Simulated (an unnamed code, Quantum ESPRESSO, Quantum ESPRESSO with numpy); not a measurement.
# Quantum ESPRESSO and the unnamed code on the carriers of ZnCdS2, part 3 of 5

Aim: do two plane-wave programs agree on the gap, masses and deformation potentials of ZnCdS2?

Quantum ESPRESSO 7.5 and the unnamed code; DFT LDA, scalar-relativistic, plane waves, GBRV ultrasoft pseudopotentials (the session's first sound run).

So far, gap on the ground-state mesh (eV): step 2 (ground state, Quantum ESPRESSO) 1.27.

## Step 4: Effective masses, Quantum ESPRESSO

The curvature is taken from levels at small steps around each extremum, in 13 directions and at two step lengths.

The input, bands.in:

```
&control
  verbosity = 'high'
   calculation = 'bands'
   prefix = 'x'
   outdir = './tmp'
   pseudo_dir = './pseudo'
/
&system
  nbnd = 32
   ibrav = 0
   nat = 4
   ntyp = 3
   ecutwfc = 45.0
   ecutrho = 270.0
   occupations = 'fixed'
/
&electrons
  diago_full_acc = .true.
  diago_thr_init = 1.0d-9
   conv_thr = 1.0d-12
   mixing_beta = 0.7
   electron_maxstep = 100
/
ATOMIC_SPECIES
 Zn     65.3800  Zn.upf
 Cd    112.4140  Cd.upf
 S      32.0600  S.upf
CELL_PARAMETERS angstrom
     3.884714198    0.000000000    0.000000000
    -1.942357099    3.364261182    0.000000000
     0.000000000    0.000000000    6.461391916
ATOMIC_POSITIONS crystal
 Zn     0.000000000   0.000000000   0.998975194
 Cd     0.333333333   0.666666667   0.508112944
 S      0.333333333   0.666666667   0.891995653
 S      0.000000000   0.000000000   0.352916208
K_POINTS crystal
 106
   0.000000000  0.000000000  0.000000000 1
   0.004946172 -0.002473086  0.000000000 1
   0.000000000  0.004283510  0.000000000 1
   0.000000000  0.000000000  0.008226900 1
   0.003497472  0.001280163  0.000000000 1
   0.003497472 -0.004777635  0.000000000 1
   0.003497472 -0.001748736  0.005817297 1
   0.003497472 -0.001748736 -0.005817297 1
      [... 98 more points cut here ...]
```

The run is started by

```console
$ OMP_NUM_THREADS=1 mpirun -n 4 pw.x -nk 4 -in bands.in > bands.out
```

The log of the run:

```text
[banner, memory and clock lines left out]
Program PWSCF v.7.5

     Atomic positions and unit cell read from directory:
     ./tmp/x.save/

     Message from routine setup:
     using ibrav=0 with symmetry is DISCOURAGED, use correct ibrav instead

     G-vector sticks info

     bravais-lattice index     =            0
     lattice parameter (alat)  =       7.3410  a.u.
     unit-cell volume          =     569.8643 (a.u.)^3
     number of atoms/cell      =            4
     number of atomic types    =            3
     number of electrons       =        44.00
     number of Kohn-Sham states=           32
     kinetic-energy cutoff     =      45.0000  Ry
     charge density cutoff     =     270.0000  Ry
     Exchange-correlation=  SLA  PZ   NOGX NOGC
                           (   1   1   0   0   0   0   0)

     celldm(1)=   7.341046  celldm(2)=   0.000000  celldm(3)=   0.000000
     celldm(4)=   0.000000  celldm(5)=   0.000000  celldm(6)=   0.000000

     crystal axes: (cart. coord. in units of alat)
               a(1) = (   1.000000   0.000000   0.000000 )
               a(2) = (  -0.500000   0.866025   0.000000 )
               a(3) = (   0.000000   0.000000   1.663286 )

     reciprocal axes: (cart. coord. in units 2 pi/alat)
               b(1) = (  1.000000  0.577350 -0.000000 )
               b(2) = (  0.000000  1.154701  0.000000 )
               b(3) = (  0.000000 -0.000000  0.601219 )

     PseudoPot. # 1 for Zn read from file:
     ./pseudo/Zn.upf
     Pseudo is Ultrasoft, Zval = 20.0
     Using radial grid of  943 points,  6 beta functions with:
                l(1) =   0
                l(2) =   0
                l(3) =   1
                l(4) =   1
                l(5) =   2
                l(6) =   2
     Q(r) pseudized with  8 coefficients,  rinner =    1.100   1.100   1.100
                                                       1.100   1.100

     PseudoPot. # 2 for Cd read from file:
     ./pseudo/Cd.upf
     Pseudo is Ultrasoft + core correction, Zval = 12.0
     Using radial grid of  889 points,  6 beta functions with:
                l(1) =   0
                l(2) =   0
                l(3) =   1
                l(4) =   1
                l(5) =   2
                l(6) =   2
     Q(r) pseudized with  6 coefficients,  rinner =    1.000   1.000   1.000
                                                       1.000   1.000

     PseudoPot. # 3 for S  read from file:
     ./pseudo/S.upf
     Pseudo is Ultrasoft + core correction, Zval =  6.0
     Using radial grid of  907 points,  6 beta functions with:
                l(1) =   0
                l(2) =   0
                l(3) =   1
                l(4) =   1
                l(5) =   2
                l(6) =   2
     Q(r) pseudized with  8 coefficients,  rinner =    1.300   1.300   1.300
                                                       1.300   1.300

     atomic species   valence    mass     pseudopotential
     Zn               20.00    65.38000     Zn( 1.00)
     Cd               12.00   112.41400     Cd( 1.00)
     S                 6.00    32.06000     S ( 1.00)

      6 Sym. Ops. (no inversion) found

   Cartesian axes

     site n.     atom                  positions (alat units)
         1        Zn     tau(   1) = (   0.0000000   0.0000000   1.6615818  )
         2        Cd     tau(   2) = (  -0.0000000   0.5773503   0.8451373  )
         3        S      tau(   3) = (  -0.0000000   0.5773503   1.4836442  )
         4        S      tau(   4) = (   0.0000000   0.0000000   0.5870007  )

   Crystallographic axes

     site n.     atom                  positions (cryst. coord.)
         1        Zn     tau(   1) = (  0.0000000  0.0000000  0.9989752  )
         2        Cd     tau(   2) = (  0.3333333  0.6666667  0.5081129  )
         3        S      tau(   3) = (  0.3333333  0.6666667  0.8919957  )
         4        S      tau(   4) = (  0.0000000  0.0000000  0.3529162  )

     number of k points=   106
                       cart. coord. in units 2pi/alat
        k(    1) = (   0.0000000   0.0000000   0.0000000), wk =   0.0188679
        k(    2) = (   0.0049462   0.0000000   0.0000000), wk =   0.0188679
        k(    3) = (   0.0000000   0.0049462   0.0000000), wk =   0.0188679
        k(    4) = (   0.0000000   0.0000000   0.0049462), wk =   0.0188679
        k(    5) = (   0.0034975   0.0034975   0.0000000), wk =   0.0188679
        k(    6) = (   0.0034975  -0.0034975   0.0000000), wk =   0.0188679
        [...]

                       cryst. coord.
        k(    1) = (   0.0000000   0.0000000   0.0000000), wk =   0.0188679
        k(    2) = (   0.0049462  -0.0024731   0.0000000), wk =   0.0188679
        k(    3) = (   0.0000000   0.0042835   0.0000000), wk =   0.0188679
        k(    4) = (   0.0000000   0.0000000   0.0082269), wk =   0.0188679
        k(    5) = (   0.0034975   0.0012802   0.0000000), wk =   0.0188679
        k(    6) = (   0.0034975  -0.0047776   0.0000000), wk =   0.0188679
        [...]

     Dense  grid:    42645 G-vectors     FFT dimensions: (  40,  40,  64)

     Smooth grid:    23297 G-vectors     FFT dimensions: (  32,  32,  54)

     The potential is recalculated from file :
     ./tmp/x.save/charge-density

     negative rho (up, down):  2.003E-02 0.000E+00
     Starting wfcs are   30 randomized atomic wfcs +    2 random wfcs

     Band Structure Calculation
     Davidson diagonalization with overlap

     Computing kpt #:     1  of    27 on this pool

     Computing kpt #:     2  of    27 on this pool

     Computing kpt #:     3  of    27 on this pool

     Computing kpt #:     4  of    27 on this pool

     Computing kpt #:     5  of    27 on this pool

     Computing kpt #:     6  of    27 on this pool

     Computing kpt #:     7  of    27 on this pool

     Computing kpt #:     8  of    27 on this pool

     Computing kpt #:     9  of    27 on this pool

     Computing kpt #:    10  of    27 on this pool

     Computing kpt #:    11  of    27 on this pool

     Computing kpt #:    12  of    27 on this pool

     Computing kpt #:    13  of    27 on this pool

     Computing kpt #:    14  of    27 on this pool

     Computing kpt #:    15  of    27 on this pool

     Computing kpt #:    16  of    27 on this pool

[...]
Computing kpt #:    20  of    27 on this pool

     Computing kpt #:    21  of    27 on this pool

     Computing kpt #:    22  of    27 on this pool

     Computing kpt #:    23  of    27 on this pool

     Computing kpt #:    24  of    27 on this pool

     Computing kpt #:    25  of    27 on this pool

     Computing kpt #:    26  of    27 on this pool

     Computing kpt #:    27  of    27 on this pool

     ethr =  1.00E-09,  avg # of iterations = 55.7

     End of band structure calculation

          k = 0.0000 0.0000 0.0000 (  2925 PWs)   bands (ev):

  -117.7348 -72.3689 -72.3671 -72.3671  -6.5313  -5.6954  -1.2920  -1.2920
    -1.0764  -0.8201  -0.8201   0.0075   0.0075   0.4040   0.4095   0.4095
     1.2184   5.5806   5.5806   6.3945   6.6996   6.6996   7.9660   9.5208
    12.6885  12.6885  12.7967  14.3426  14.3426  15.0551  16.4892  16.4892

          k = 0.0049 0.0000 0.0000 (  2925 PWs)   bands (ev):

  -117.7348 -72.3689 -72.3671 -72.3671  -6.5312  -5.6953  -1.2920  -1.2920
    -1.0764  -0.8201  -0.8201   0.0075   0.0076   0.4036   0.4095   0.4100
     1.2186   5.5793   5.5803   6.3945   6.6979   6.6994   7.9677   9.5218
    12.6876  12.6889  12.7973  14.3418  14.3430  15.0545  16.4869  16.4887

          k = 0.0000 0.0049 0.0000 (  2925 PWs)   bands (ev):

  -117.7348 -72.3689 -72.3671 -72.3671  -6.5312  -5.6953  -1.2920  -1.2920
    -1.0764  -0.8201  -0.8201   0.0075   0.0076   0.4036   0.4095   0.4100
     1.2186   5.5793   5.5803   6.3945   6.6979   6.6994   7.9677   9.5218
    12.6876  12.6889  12.7973  14.3418  14.3430  15.0545  16.4869  16.4887

          k = 0.0000 0.0000 0.0049 (  2925 PWs)   bands (ev):

  -117.7348 -72.3688 -72.3671 -72.3671  -6.5312  -5.6955  -1.2920  -1.2920
    -1.0765  -0.8201  -0.8201   0.0075   0.0075   0.4033   0.4095   0.4095
     1.2198   5.5807   5.5807   6.3925   6.6994   6.6994   7.9678   9.5209
    12.6885  12.6885  12.7960  14.3421  14.3421  15.0544  16.4898  16.4898

     [... levels at further points cut ...]
          k = 0.0107-0.0107-0.0107 (  2921 PWs)   bands (ev):

  -117.7348 -72.3688 -72.3671 -72.3671  -6.5298  -5.6955  -1.2917  -1.2916
    -1.0767  -0.8203  -0.8201   0.0076   0.0078   0.3983   0.4095   0.4117
     1.2266   5.5693   5.5783   6.3846   6.6834   6.6975   7.9904   9.5302
    12.6805  12.6930  12.7991  14.3337  14.3437  15.0465  16.4719  16.4872

     XML data file, pseudopotentials, collected wavefunctions
```

Hardware: 4 MPI ranks of Intel Xeon Platinum 8488C (Sapphire Rapids), shared host.

Numbers from this step:

- gap: 1.266 eV
- least direct gap at the extrema: 1.266 eV

Principal masses from central differences at 0.008 and 0.03 1/Å; none where several bands meet, where no mass tensor could be fitted or where the gap at the point is too small for a parabola; 0.04 and 0.08 1/Å away from Γ, extrapolated to zero step, since the plane-wave count jumps with k. Band extrema:

```tsv
band	point	k1	k2	k3	valleys in the zone	degeneracy	E - E_VBM (eV)	direct gap there (eV)	m1 (m_e)	m2 (m_e)	m3 (m_e)	DOS mass of one valley (m_e)	conductivity mass (m_e)	non-parabolicity (1/eV)
conduction	Γ	0	0	0	1	1	1.266	1.266	0.132	0.141	0.141	0.138	0.138	-
valence	Γ	0	0	0	1	2	0	1.266	-	-	-	-	-	-
```

Cartesian directions of the cell. Directional masses, by row:

```tsv
band	point	branch from the edge	offset from the edge (eV)	m along 100 (m_e)	m along 010 (m_e)	m along 001 (m_e)	m along 110 (m_e)	m along 101 (m_e)	m along 011 (m_e)	m along 111 (m_e)
conduction	Γ	1	0	0.141	0.141	0.132	0.141	0.136	0.136	0.138
valence	Γ	1	0	1.61	1.62	1.65	1.61	1.63	1.58	1.66
valence	Γ	2	0	0.143	0.143	1.65	0.143	0.264	0.265	0.205
```

The refined gap is 1.266 eV, within a few meV of the value on the ground-state mesh.

## Step 5: Transport from the interpolated bands, Quantum ESPRESSO

Boltzmann transport with one relaxation time: doping only moves the chemical potential, and τ drops out of the Seebeck and Hall coefficients.

This step: DFT LDA, scalar-relativistic, plane waves, GBRV ultrasoft pseudopotentials (Quantum ESPRESSO with numpy post-processing).

Numbers from this step:

```
hole density-of-states mass at 300 K     : 1.72 m_e, all valleys
electron density-of-states mass at 300 K : 0.143 m_e, all valleys; rough where light
gap used                                 : 1.266 eV
```

Mean of the diagonal. Seebeck coefficient against n-type doping:

```tsv
n-type doping (cm^-3)	300 K (μV/K)	600 K (μV/K)	900 K (μV/K)
1.0e17	-	-535	-586
1.0e18	-	-338	-396
3.0e18	-	-248	-304
1.0e19	-	-159	-209
3.0e19	-	-95.1	-134
1.0e20	-25.6	-50.4	-74.8
3.0e20	-15.1	-28.9	-43.4
1.0e21	-8.5	-	-
```

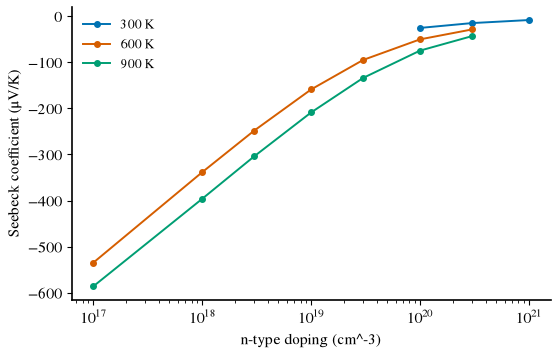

Seebeck coefficient, plotted against n-type doping.

Mean of the diagonal. Table of Seebeck coefficient by p-type doping:

```tsv
p-type doping (cm^-3)	300 K (μV/K)	600 K (μV/K)	900 K (μV/K)
1.0e17	764	854	673
1.0e18	566	656	710
3.0e18	471	561	618
1.0e19	368	458	515
3.0e19	276	364	421
1.0e20	180	263	319
3.0e20	106	178	230
1.0e21	51.5	103	146
```

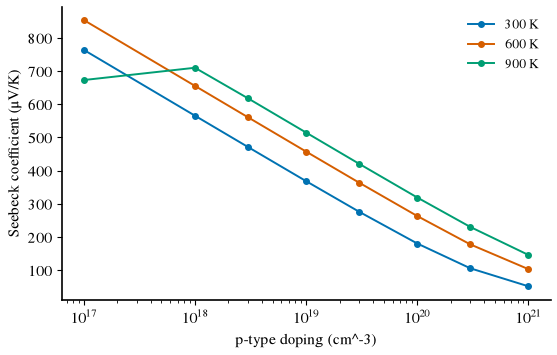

Seebeck coefficient, plotted against p-type doping.

Settings: bands on 18×18×8 points, 1503 star functions (5 a point), sums on 90×90×48; no shift of the gap.

## Step 6: Deformation potentials, Quantum ESPRESSO

Levels of different cells share no zero. Differences between bands need none; single edges are taken against the potential at the nuclei and a deep semicore band.

Numbers from this step:

| Quantity | Value |
| --- | --- |
| modulus for uniform scaling (Voigt) | 75.5 GPa |
| conduction volume potential | -6.134 eV, from the deepest semicore band |
| valence volume potential | -3.435 eV, from the deepest semicore band |
| bulk modulus | 74.5 GPa |
| volume deformation potential of the gap | -2.699 eV, dE_gap/dlnV |
| pressure coefficient of the gap | 30.4 meV/GPa |

Central differences at +-0.01; hydro per unit volume strain; mean over a degenerate set; potential at the nuclei: smooth potential under a Gaussian of 0.2 Å, mean over atoms; neither reference gives absolute potentials. Deformation, by row:

```tsv
strain	band	point	kx (Å⁻¹)	ky (Å⁻¹)	kz (Å⁻¹)	dE/d(strain), from the electrostatic potential at the nuclei (eV)	the same from the deepest semicore band (eV)	lowest branch less the mean (eV)	highest branch less the mean (eV)
hydro	conduction	Γ	0	0	0	-5.29	-6.134	-	-
hydro	valence	Γ	0	0	0	-2.591	-3.435	0	0
zz	conduction	Γ	0	0	0	-6.53	-7.416	-	-
zz	valence	Γ	0	0	0	-0.824	-1.71	0	0
```

One per cent more volume, by uniform scaling, moves the gap of 1.27 eV by -27 meV.

(Part 3 of 5 ends here.)

[Launcher and loader lines and one remark on files are left out of these logs.]

[Logs are printed without paths, hosts, clocks, repeated set-up lines and the standing remarks that a program may print on its own settings, such as how far it seeks lower states.]

[Hosts, paths, dates, database ids (printed as entryN), source tags and the programs' standing remarks are cut or masked in the printed files.]
